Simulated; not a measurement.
**TiCo: a two-dimensional strain map**

This session takes TiCo and sets out to map the energy over biaxial and axial strain.

Computed with an electronic-structure code (DFT PBEsol, scalar-relativistic, plane waves, PAW, unless a step's input says otherwise).

**1. The starting structure**

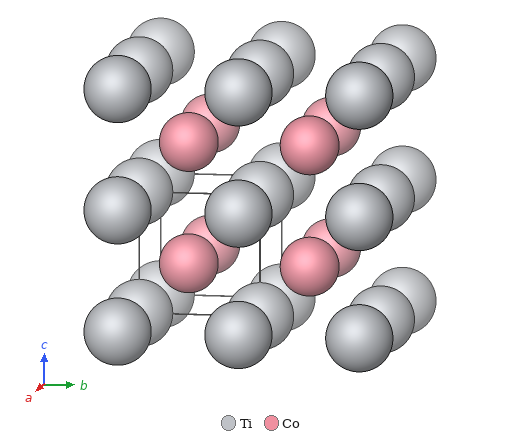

The starting structure, seen slightly off an axis (titanium light grey, cobalt pink). 2×2×2 cells are drawn. Atoms on the faces are drawn again on the opposite ones.

As a file:

```xyz
2
Lattice="2.9861 0.0000 0.0000 0.0000 2.9861 0.0000 0.0000 0.0000 2.9861" Properties=species:S:1:pos:R:3 pbc="T T T"
Ti    0.0000    0.0000    0.0000
Co    1.4931    1.4931    1.4931
```

It goes back to an entry of the Materials Project, which need not be the stable form.

No relaxation comes first: the listed cell is the starting point.

**2. The reference cell**

Reference values: F = -7567.6937 eV; pressure -7.57 GPa; largest force 0.000 eV/Å; gap on the mesh none (metal). It was computed beforehand with the settings of the runs below.

**3. Next: a two-dimensional strain map**

The cell is strained by p along both x and y and by q along z, with fractional coordinates fixed.

**4. p = -0.050, q = -0.050**

Contents of input.yaml:

```yaml
crystal:
  lattice:
    - [2.8368054405, 0.0, 0.0]
    - [0.0, 2.8368054405, 0.0]
    - [0.0, 0.0, 2.8368054405]
  atoms:
    - { symbol: Ti, position: [0.0, 0.0, 0.0] }
    - { symbol: Co, position: [0.5, 0.5, 0.5], spin: 0.4 }
basis:
  ecutwfc: 420
kpoints:
  mp_grid: { grid: [16, 16, 16] }
hamiltonian:
  xc: pbesol
scf:
  occupations: { method: gaussian, width: 0.15 }
output:
  forces: true
  stress: true
  eigenvalues: true
  populations: true
  write_density: true
  write_potential: true
  elf: true
  volumetric_format: npy
magnetization:
  spin_polarized: true
```

On the command line:

```bash
dft run input.yaml --threads 1 --pin off --max-ram 2560MiB --backend cpu --events-out ev --progress --plain --runs-dir out
```

Standard output (excerpt; [...] marks lines left out):

```text
Warning: RAYON_NUM_THREADS=1 ignored (pool sized by the plan → 1); use --threads N
[...]
Pseudopotentials: kind: paw
Pseudopotential: Ti, paw, valence charge 12, recommended cutoff 420 eV (normal), Ti.paw
Pseudopotential: Co, paw, valence charge 17, recommended cutoff 420 eV (normal), Co.paw
Functional definition: PBEsol
[...]
Crystal: 2 atoms, lattice volume = 22.829 Å³
Basis set: ecut = 420 eV, 461 PW (Γ), exchange–correlation on 40×40×40 points (8 copies of the dense FFT grid, shifted against one another)
Bands: 19, of which v1, the nominal top of the filled ones, is band 15 counted from 1 (14 counted from 0)
Symmetry: 48 space group operations
Space group: Pm-3m (ITA 221), of the structure as read, at distance tolerance 2.8e-5 Å
Magnetic group: BNS 221.92 (UNI 1594), of the structure as read, at distance tolerance 2.8e-5 Å
k-points: 165 of 4096
[...]
Starting moments: Σ|m| = 0.4 μB on 1 of 2 sites
[...]
SCF iter   1: F=—  HF=-7567.613863 eV  |F-HF|=—  |Δ(HF+E_count)|=         —  Δρ=1.20e-1 (↑3.41e-2 ↓1.20e-1)  dr2=2.91e0  dr2_m=4.98e-1  M=0.784 μB ∫|m|=0.845 μB  β_m=0.30  ethr=3.10e-3  ⟨swp⟩=4.2  Hψ=23426  notcnv=0
[...]
SCF iter  15: F=-7567.547549 eV  HF=-7567.547549 eV  |F-HF|=6.95e-9  |Δ(HF+E_count)|=  4.34e-10  Δρ=3.11e-6 (↑3.03e-6 ↓3.11e-6)  dr2=7.84e-9  dr2_m=1.80e-11  M=0.167 μB ∫|m|=0.182 μB  ethr=5.24e-11  ⟨swp⟩=5.2  Hψ=32084  notcnv=0
[...]
SCF converged after 15 iterations
Magnetization: 0.1671 μB (14.5836 up, 14.4164 down)
Absolute magnetization: 0.1829 μB (∫|ρ↑−ρ↓|, with the PAW one-centre terms)
Spin contamination: 0.0049 ħ² per cell (⟨S²⟩ above its minimum at these occupations)
Per-site moments (μB) at R_I (Å): [(0.007057494792337024, 1.0134075505400983), (0.16399199504430956, 1.0134075505400983)]
Free energy (F): -7567.547549 eV
[...]
E sigma→0 (E₀):  -7567.533568 eV
Entropy (-TS):   -0.027960 eV (-13.980 meV/atom)
Fermi energy:    19.748242 eV
[...]
--- Forces (eV/Å), atoms counted from 1 ---
  atom   1  Ti    -0.00000000     0.00000000     0.00000000
  atom   2  Co     0.00000000     0.00000000     0.00000000
[...]
--- Stress (GPa, compression-positive) ---
       24.214400       0.000000       0.000000
        0.000000      24.214400       0.000000
        0.000000       0.000000      24.214400
  P = ⅓ Tr σ = 24.2144 GPa (242.144 kbar)
--- Band table (eV; the first three rows and the last of 330) ---
  k-point 0 ↑: bands = ["-75.3028", "-38.7268", "-38.7268", "-38.7268", "-36.9188", "-13.0730", "-13.0730", "-13.0730", "11.4234", "14.9886", "14.9886", "17.9059", "17.9059", "17.9059", "20.5961", "20.5961", "23.0529", "23.0529", "23.0529"]
[...]
--- Löwdin populations: 2 sites ---
  site symbol       q [e]    m [muB]
     0     Ti     11.8615     0.0116
     1     Co     16.8319     0.1603
  spilling = 0.010571 (of n_electrons = 29.000000)
```

It took 12 s on 1 thread of AMD EPYC 7R43 (Zen 3), shared host; peak memory 0.5 GiB.

Per atom:

```tsv
atom	moment in the atom's sphere (μB)	Löwdin electrons
Ti1	0.01	11.86
Co2	0.16	16.83
```

The Löwdin counts miss 0.31 of the 29 electrons, which the atomic orbitals do not span, so they are no charges.

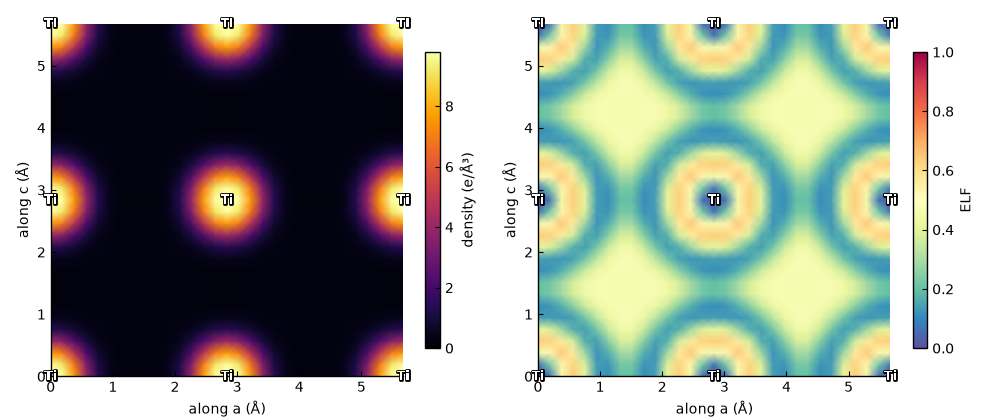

Density (left) and ELF (right) in a lattice plane of the grid's cell (edges 2.84 and 2.84 Å, at 0.000 of the third edge), which holds Ti. Only atoms in the plane are labelled. Both are smooth fields of the valence electrons: close to the nuclei they are not physical.

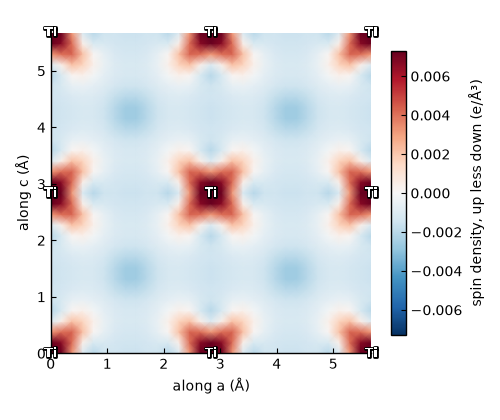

Spin density in a lattice plane of the grid's cell (edges 2.84 and 2.84 Å, at 0.000 of the third edge), which holds Ti.

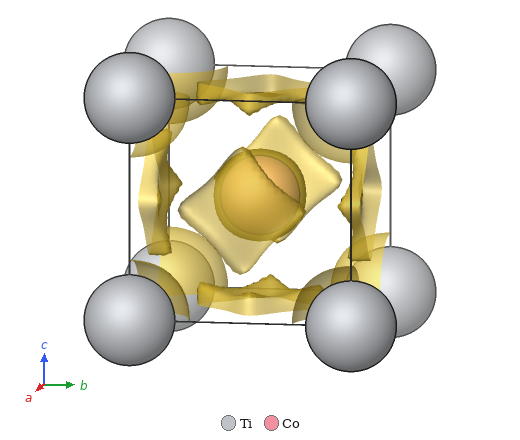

Surface of ELF = 0.41, drawn in one cell.

The highest ELF values outside the cores: 0.47 on the Co–Co line, 1.5 Å from Co.

**5. Point p = -0.050, q = 0.000**

input.yaml, as its differences from that of step 4:

```diff
@@ -4,3 +4,3 @@
     - [0.0, 2.8368054405, 0.0]
-    - [0.0, 0.0, 2.8368054405]
+    - [0.0, 0.0, 2.98611099]
   atoms:
@@ -21,6 +21,2 @@
   populations: true
-  write_density: true
-  write_potential: true
-  elf: true
-  volumetric_format: npy
 magnetization:
```

On the command line:

```bash
dft run input.yaml --threads 1 --pin off --max-ram 2560MiB --backend cpu --events-out ev --progress --plain --runs-dir out
```

Standard output (excerpt; [...] marks lines left out):

```text
[...]
SCF converged after 15 iterations
Magnetization: 0.3371 μB (14.6686 up, 14.3314 down)
Absolute magnetization: 0.3810 μB (∫|ρ↑−ρ↓|, with the PAW one-centre terms)
Spin contamination: 0.0158 ħ² per cell (⟨S²⟩ above its minimum at these occupations)
Per-site moments (μB) at R_I (Å): [(0.008709118944228352, 1.0314931206856657), (0.3429876527145744, 1.0314931206856657)]
Free energy (F): -7567.671527 eV
[...]
E sigma→0 (E₀):  -7567.657935 eV
Entropy (-TS):   -0.027183 eV (-13.592 meV/atom)
Fermi energy:    18.592178 eV
[...]
--- Forces (eV/Å), atoms counted from 1 ---
  atom   1  Ti    -0.00000000     0.00000000     0.00000000
  atom   2  Co     0.00000000     0.00000000     0.00000000
[...]
--- Stress (GPa, compression-positive) ---
       11.648524       0.000000       0.000000
        0.000000      11.648524       0.000000
        0.000000       0.000000       9.310932
  P = ⅓ Tr σ = 10.8693 GPa (108.693 kbar)
--- Band table (eV; the first three rows and the last of 810) ---
  k-point 0 ↑: bands = ["-76.4791", "-39.9067", "-39.9067", "-39.8723", "-38.1343", "-14.3611", "-14.2786", "-14.2786", "10.4726", "14.0673", "14.1582", "16.7438", "16.7438", "16.9883", "19.1335", "19.5382", "21.6962", "21.6962", "21.7368"]
[...]
--- Löwdin populations: 2 sites ---
  site symbol       q [e]    m [muB]
     0     Ti     11.8432     0.0134
     1     Co     16.8347     0.3356
  spilling = 0.011106 (of n_electrons = 29.000000)
```

Run time: 28 s. Hardware: 1 thread of AMD EPYC 7R43 (Zen 3), shared host; peak memory 0.63 GiB.

**6. Point p = -0.050, q = 0.050**

input.yaml, as its differences from that of step 5:

```diff
@@ -4,3 +4,3 @@
     - [0.0, 2.8368054405, 0.0]
-    - [0.0, 0.0, 2.98611099]
+    - [0.0, 0.0, 3.1354165395]
   atoms:
```

On the command line:

```bash
dft run input.yaml --threads 1 --pin off --max-ram 2560MiB --backend cpu --events-out ev --progress --plain --runs-dir out
```

Standard output (excerpt; [...] marks lines left out):

```text
[...]
the search or the solves at the SCF's close seem to have found levels that the self-consistency loop had missed (the run counts 2). By its estimate they hold under 1e-12 electrons; where the run keeps them, the occupations were computed again with them
SCF converged after 16 iterations
Magnetization: 0.2710 μB (14.6355 up, 14.3645 down)
Absolute magnetization: 0.3174 μB (∫|ρ↑−ρ↓|, with the PAW one-centre terms)
Spin contamination: 0.0155 ħ² per cell (⟨S²⟩ above its minimum at these occupations)
Per-site moments (μB) at R_I (Å): [(0.004576305634119715, 1.0501703798101025), (0.2836425835918229, 1.0501703798101025)]
Free energy (F): -7567.692106 eV
[...]
E sigma→0 (E₀):  -7567.677979 eV
Entropy (-TS):   -0.028253 eV (-14.127 meV/atom)
Fermi energy:    17.513462 eV
[...]
--- Forces (eV/Å), atoms counted from 1 ---
  atom   1  Ti    -0.00000000    -0.00000000     0.00000000
  atom   2  Co    -0.00000000    -0.00000000     0.00000000
[...]
--- Stress (GPa, compression-positive) ---
        1.699383       0.000000       0.000000
        0.000000       1.699383       0.000000
        0.000000       0.000000      -3.332481
  P = ⅓ Tr σ = 0.0221 GPa (0.221 kbar)
--- Band table (eV; the first three rows and the last of 810) ---
  k-point 0 ↑: bands = ["-77.4076", "-40.8341", "-40.8341", "-40.7890", "-39.2523", "-15.5213", "-15.3852", "-15.3852", "9.6327", "13.3014", "13.4830", "15.7948", "15.7948", "16.2163", "17.8752", "18.5588", "20.4867", "20.4867", "20.5683"]
[...]
--- Löwdin populations: 2 sites ---
  site symbol       q [e]    m [muB]
     0     Ti     11.8262     0.0057
     1     Co     16.8386     0.2772
  spilling = 0.011559 (of n_electrons = 29.000000)
```

Wall time 31 s (1 thread of AMD EPYC 7R43 (Zen 3), shared host); peak memory 0.64 GiB.

**7. Point p = 0.000, q = -0.050**

input.yaml, as its differences from that of step 6:

```diff
@@ -2,5 +2,5 @@
   lattice:
-    - [2.8368054405, 0.0, 0.0]
-    - [0.0, 2.8368054405, 0.0]
-    - [0.0, 0.0, 3.1354165395]
+    - [2.98611099, 0.0, 0.0]
+    - [0.0, 2.98611099, 0.0]
+    - [0.0, 0.0, 2.8368054405]
   atoms:
```

On the command line:

```bash
dft run input.yaml --threads 1 --pin off --max-ram 2560MiB --backend cpu --events-out ev --progress --plain --runs-dir out
```

Standard output (excerpt; [...] marks lines left out):

```text
[...]
the search or the solves at the SCF's close seem to have found levels that the self-consistency loop had missed (the run counts 4). By its estimate they hold under 1e-12 electrons; where the run keeps them, the occupations were computed again with them
SCF converged after 15 iterations
Magnetization: 0.4600 μB (14.7300 up, 14.2700 down)
Absolute magnetization: 0.5462 μB (∫|ρ↑−ρ↓|, with the PAW one-centre terms)
Spin contamination: 0.0262 ħ² per cell (⟨S²⟩ above its minimum at these occupations)
Per-site moments (μB) at R_I (Å): [(-0.005146837246842813, 1.0492670072731844), (0.49258640369663903, 1.0492670072731844)]
Free energy (F): -7567.710485 eV
[...]
E sigma→0 (E₀):  -7567.696310 eV
Entropy (-TS):   -0.028350 eV (-14.175 meV/atom)
Fermi energy:    17.497873 eV
[...]
--- Forces (eV/Å), atoms counted from 1 ---
  atom   1  Ti     0.00000000     0.00000000     0.00000000
  atom   2  Co     0.00000000    -0.00000000    -0.00000000
[...]
--- Stress (GPa, compression-positive) ---
       -1.301471      -0.000000       0.000000
       -0.000000      -1.301471      -0.000000
        0.000000      -0.000000       3.075487
  P = ⅓ Tr σ = 0.1575 GPa (1.575 kbar)
--- Band table (eV; the first three rows and the last of 810) ---
  k-point 0 ↑: bands = ["-77.5855", "-41.0015", "-40.9937", "-40.9937", "-39.2933", "-15.5096", "-15.5096", "-15.4289", "9.5870", "13.2287", "13.3219", "15.6174", "15.8757", "15.8757", "17.9714", "18.3674", "20.3958", "20.4463", "20.4463"]
[...]
--- Löwdin populations: 2 sites ---
  site symbol       q [e]    m [muB]
     0     Ti     11.8249    -0.0062
     1     Co     16.8371     0.4846
  spilling = 0.011655 (of n_electrons = 29.000000)
```

It took 29 s on 1 thread of AMD EPYC 7R43 (Zen 3), shared host; peak memory 0.65 GiB.

**8. p = 0.000, q = 0.050**

input.yaml, as its differences from that of step 7:

```diff
@@ -4,3 +4,3 @@
     - [0.0, 2.98611099, 0.0]
-    - [0.0, 0.0, 2.8368054405]
+    - [0.0, 0.0, 3.1354165395]
   atoms:
```

On the command line:

```bash
dft run input.yaml --threads 1 --pin off --max-ram 2560MiB --backend cpu --events-out ev --progress --plain --runs-dir out
```

Standard output (excerpt; [...] marks lines left out):

```text
Warning: RAYON_NUM_THREADS=1 ignored (pool sized by the plan → 1); use --threads N
[...]
Pseudopotentials: kind: paw
Pseudopotential: Ti, paw, valence charge 12, recommended cutoff 420 eV (normal), Ti.paw
Pseudopotential: Co, paw, valence charge 17, recommended cutoff 420 eV (normal), Co.paw
Functional definition: PBEsol
[...]
Crystal: 2 atoms, lattice volume = 27.958 Å³
Basis set: ecut = 420 eV, 535 PW (Γ), exchange–correlation on 40×40×48 points (8 copies of the dense FFT grid, shifted against one another)
Bands: 19, of which v1, the nominal top of the filled ones, is band 15 counted from 1 (14 counted from 0)
Symmetry: 16 space group operations
Space group: P4/mmm (ITA 123), of the structure as read, at distance tolerance 3.0e-5 Å
Magnetic group: BNS 123.339 (UNI 999), of the structure as read, at distance tolerance 3.0e-5 Å
k-points: 405 of 4096
[...]
Starting moments: Σ|m| = 0.4 μB on 1 of 2 sites
[...]
Free energy (F): -7567.586638 eV
[...]
E sigma→0 (E₀):  -7567.574485 eV
Entropy (-TS):   -0.024307 eV (-12.153 meV/atom)
Fermi energy:    15.527308 eV
[...]
--- Forces (eV/Å), atoms counted from 1 ---
  atom   1  Ti     0.00000000     0.00000000     0.00000000
  atom   2  Co     0.00000000     0.00000000     0.00000000
[...]
--- Stress (GPa, compression-positive) ---
      -12.828846       0.000000       0.000000
        0.000000     -12.828846       0.000000
        0.000000       0.000000     -17.673504
  P = ⅓ Tr σ = -14.4437 GPa (-144.437 kbar)
--- Band table (eV; the first three rows and the last of 810) ---
  k-point 0 ↑: bands = ["-79.7449", "-43.1488", "-43.1421", "-43.1421", "-41.3841", "-17.6354", "-17.5810", "-17.5810", "8.0231", "11.6100", "11.6884", "13.7439", "13.7439", "13.9345", "15.8844", "16.1593", "18.0974", "18.0974", "18.1459"]
[...]
--- Löwdin populations: 2 sites ---
  site symbol       q [e]    m [muB]
     0     Ti     11.8050    -0.0800
     1     Co     16.8245     0.9029
  spilling = 0.012775 (of n_electrons = 29.000000)
```

Wall time 33 s (1 thread of AMD EPYC 7R43 (Zen 3), shared host); peak memory 0.67 GiB.

**9. At p = 0.050, q = -0.050**

input.yaml, as its differences from that of step 8:

```diff
@@ -2,5 +2,5 @@
   lattice:
-    - [2.98611099, 0.0, 0.0]
-    - [0.0, 2.98611099, 0.0]
-    - [0.0, 0.0, 3.1354165395]
+    - [3.1354165395, 0.0, 0.0]
+    - [0.0, 3.1354165395, 0.0]
+    - [0.0, 0.0, 2.8368054405]
   atoms:
```

On the command line:

```bash
dft run input.yaml --threads 1 --pin off --max-ram 2560MiB --backend cpu --events-out ev --progress --plain --runs-dir out
```

Standard output (excerpt; [...] marks lines left out):

```text
[...]
the search or the solves at the SCF's close seem to have found levels that the self-consistency loop had missed (the run counts 2). By its estimate they hold under 1e-12 electrons; where the run keeps them, the occupations were computed again with them
SCF converged after 16 iterations
Magnetization: 0.5877 μB (14.7938 up, 14.2062 down)
Absolute magnetization: 0.7811 μB (∫|ρ↑−ρ↓|, with the PAW one-centre terms)
Spin contamination: 0.0522 ħ² per cell (⟨S²⟩ above its minimum at these occupations)
Per-site moments (μB) at R_I (Å): [(-0.03807690775461511, 1.085689085221597), (0.6789428699402059, 1.085689085221597)]
Free energy (F): -7567.541955 eV
[...]
E sigma→0 (E₀):  -7567.527234 eV
Entropy (-TS):   -0.029442 eV (-14.721 meV/atom)
Fermi energy:    15.522301 eV
[...]
--- Forces (eV/Å), atoms counted from 1 ---
  atom   1  Ti    -0.00000000    -0.00000000     0.00000000
  atom   2  Co     0.00000000     0.00000000     0.00000000
[...]
--- Stress (GPa, compression-positive) ---
      -18.043754       0.000000       0.000000
        0.000000     -18.043754       0.000000
        0.000000       0.000000      -8.187630
  P = ⅓ Tr σ = -14.7584 GPa (-147.584 kbar)
--- Band table (eV; the first three rows and the last of 810) ---
  k-point 0 ↑: bands = ["-79.5012", "-42.9273", "-42.9273", "-42.8574", "-41.3597", "-17.6093", "-17.6093", "-17.4733", "8.0640", "11.7010", "11.8935", "13.6802", "14.1466", "14.1466", "15.7492", "16.3937", "18.1120", "18.2355", "18.2355"]
[...]
--- Löwdin populations: 2 sites ---
  site symbol       q [e]    m [muB]
     0     Ti     11.7972    -0.0550
     1     Co     16.8406     0.6729
  spilling = 0.012488 (of n_electrons = 29.000000)
```

Run time: 34 s. Hardware: 1 thread of AMD EPYC 7R43 (Zen 3), shared host; peak memory 0.68 GiB.

**10. p = 0.050, q = 0.000**

input.yaml, as its differences from that of step 9:

```diff
@@ -4,3 +4,3 @@
     - [0.0, 3.1354165395, 0.0]
-    - [0.0, 0.0, 2.8368054405]
+    - [0.0, 0.0, 2.98611099]
   atoms:
```

On the command line:

```bash
dft run input.yaml --threads 1 --pin off --max-ram 2560MiB --backend cpu --events-out ev --progress --plain --runs-dir out
```

Standard output (excerpt; [...] marks lines left out):

```text
Warning: RAYON_NUM_THREADS=1 ignored (pool sized by the plan → 1); use --threads N
[...]
Pseudopotentials: kind: paw
Pseudopotential: Ti, paw, valence charge 12, recommended cutoff 420 eV (normal), Ti.paw
Pseudopotential: Co, paw, valence charge 17, recommended cutoff 420 eV (normal), Co.paw
Functional definition: PBEsol
[...]
Crystal: 2 atoms, lattice volume = 29.356 Å³
Basis set: ecut = 420 eV, 577 PW (Γ), exchange–correlation on 48×48×40 points (8 copies of the dense FFT grid, shifted against one another)
Bands: 19, of which v1, the nominal top of the filled ones, is band 15 counted from 1 (14 counted from 0)
Symmetry: 16 space group operations
Space group: P4/mmm (ITA 123), of the structure as read, at distance tolerance 3.1e-5 Å
Magnetic group: BNS 123.339 (UNI 999), of the structure as read, at distance tolerance 3.1e-5 Å
k-points: 405 of 4096
[...]
Starting moments: Σ|m| = 0.4 μB on 1 of 2 sites
[...]
Free energy (F): -7567.437010 eV
[...]
E sigma→0 (E₀):  -7567.426331 eV
Entropy (-TS):   -0.021357 eV (-10.679 meV/atom)
Fermi energy:    14.632817 eV
[...]
--- Forces (eV/Å), atoms counted from 1 ---
  atom   1  Ti    -0.00000000     0.00000000     0.00000000
  atom   2  Co     0.00000000     0.00000000     0.00000000
[...]
--- Stress (GPa, compression-positive) ---
      -21.350872       0.000000       0.000000
        0.000000     -21.350872       0.000000
        0.000000       0.000000     -15.589151
  P = ⅓ Tr σ = -19.4303 GPa (-194.303 kbar)
--- Band table (eV; the first three rows and the last of 810) ---
  k-point 0 ↑: bands = ["-80.7001", "-44.1167", "-44.1167", "-44.0546", "-42.3374", "-18.5798", "-18.5798", "-18.5220", "7.3336", "10.8577", "10.9620", "12.7775", "12.9844", "12.9844", "14.9369", "15.1938", "17.0293", "17.0919", "17.0919"]
[...]
--- Löwdin populations: 2 sites ---
  site symbol       q [e]    m [muB]
     0     Ti     11.7960    -0.1259
     1     Co     16.8183     1.0496
  spilling = 0.013303 (of n_electrons = 29.000000)
```

Run time: 29 s. Hardware: 1 thread of AMD EPYC 7R43 (Zen 3), shared host; peak memory 0.69 GiB.

**11. All points together**

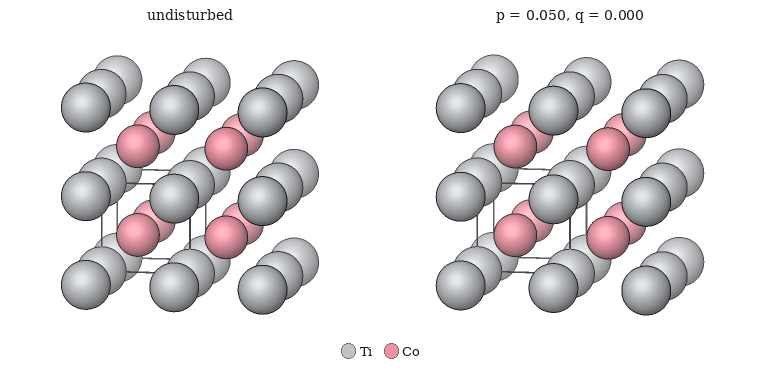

The undisturbed cell and the costliest point of the scan, at one scale, with neighbouring cells.

Energy above the undisturbed cell in meV/atom; points alike by symmetry are filled in, and a dash was not computed:

| p \ q | -0.050 | -0.025 | 0.000 | 0.025 | 0.050 |
| --- | --- | --- | --- | --- | --- |
| -0.050 | 73.1 | – | 11.1 | – | 0.8 |
| -0.025 | – | – | – | – | – |
| 0.000 | -8.4 | – | 0.0 | – | 53.5 |
| 0.025 | – | – | – | – | – |
| 0.050 | 75.9 | – | 128.4 | – | – |

Pressure in GPa:

```
 p \ q  -0.050  -0.025  0.000  0.025  0.050
-0.050    24.2       –   10.9      –    0.0
-0.025       –       –      –      –      –
 0.000     0.2       –   -7.6      –  -14.4
 0.025       –       –      –      –      –
 0.050   -14.8       –  -19.4      –      –
```

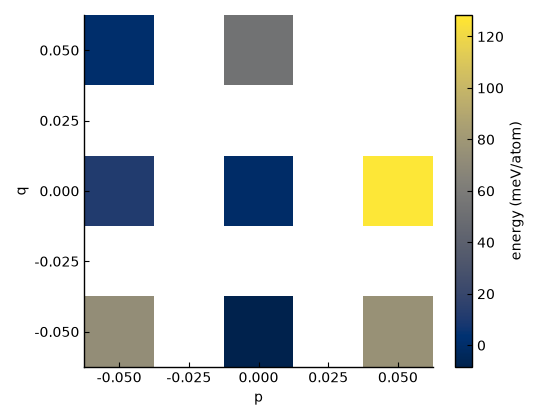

The energy map; blank cells were not computed.

**12. Outcome**

| quantity | value |
| --- | --- |
| highest point | 128.4 meV/atom at (p, q) = (0.050, 0.000) |
| lowest point away from the origin | -8.4 meV/atom at (0.000, -0.050) |

Of the points run, the lowest is (0.000, -0.050), 8.4 meV/atom below the undisturbed cell, which was taken as given and not relaxed at this level.
